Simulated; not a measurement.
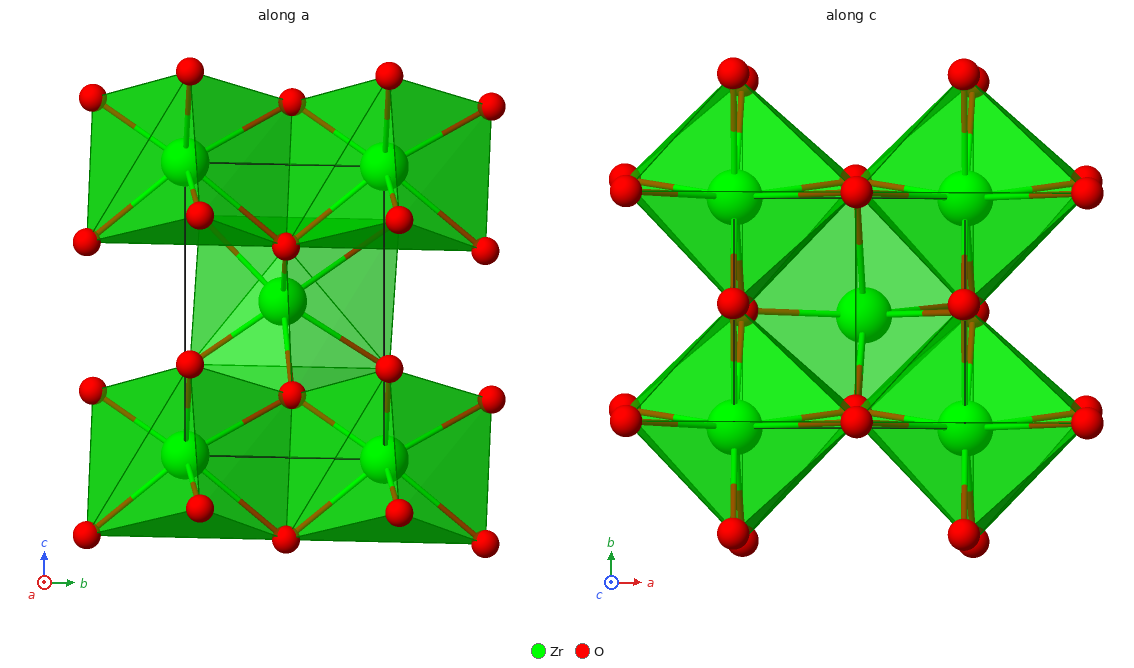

The figure gives a polyhedral picture of the atoms, viewed along the a axis and along the c axis. Lines trace the edges of the unit cell. A few atoms beyond the faces are included.

ZrO2, a = 3.60 Å, b = 3.59 Å, c = 5.27 Å, α = 91.27°, β = 89.46°, γ = 90.29°.

Electronic-structure method: DFT PBE, scalar-relativistic, plane waves, PAW. Parameters: a 420 eV plane-wave basis, k-point mesh 8×8×6, Gaussian smearing of 0.05 eV, no spin polarisation.

Predict the gap.

Answer. An insulator at this level, with a gap of 3.55 eV on the k-mesh (the true edges may lie between mesh points, so the gap can be somewhat smaller).

Which way would the volume go on relaxing?

Answer. The computed pressure is 7.8 GPa (compressed: it would expand). The stress isn't hydrostatic: its largest component is 16.3 GPa.

Origin of the cell: a structure as deposited in the Crystallography Open Database. The cell was then strained or its atoms displaced on purpose. It went into a calculation with the program.

At this level of theory the run's own cell isn't at rest (compressed, at 8 GPa and forces up to 3.2 eV/Å), so its distances can differ from those at equilibrium, the more so the softer the solid.

Timing: the PBE single point behind this (6 atoms in its input) took 8.1 s of wall time on 4 threads of Arm Neoverse V2, with a peak memory of 0.52 GiB. The command was `dft run input.yaml --threads 4 --pin off --max-ram 7168MiB --backend cpu --events-out ev --progress --plain --runs-dir out`. The host was shared with other jobs. The program was a development build.
